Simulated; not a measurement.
# X-ray emission from the valence band of TlBr

TlBr, cubic, space group Pm3̄m (No. 221), with a = 3.980 Å. Computed with PBE and spin–orbit coupling (a plane-wave cutoff of 420 eV and 8 × 8 × 8 k-points); the density of states was taken on 12 × 12 × 12 k-points. Each emission line was made from the density of states around the emitting atom, broadened by 0.5 eV (Gaussian, full width), by the core hole's lifetime and by 0.03 eV more for each eV of depth, for the lifetime of the hole that is left in the band, without transition matrix elements; energies count from the valence-band top, not from the core level.

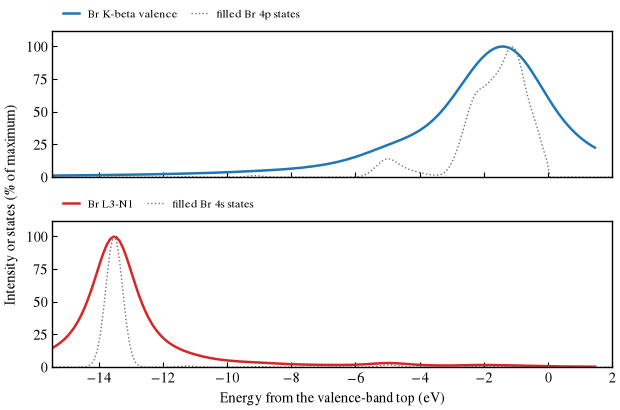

Maxima of at least 15 % of a line's height: Br K-beta valence at −1.4 eV; Br L3-N1 at −13.5 eV. Each line shows only some of the states around its own atom: Br K-beta valence the p states of Br; Br L3-N1 the s states of Br.

The run (SCF, bands and DOS, PBE, spin-orbit, TlBr, 2 atoms, k-mesh 8×8×8, cutoff 420 eV, dense mesh 12×12×12) took 37 s on 2 threads of Arm Neoverse V2, shared host.
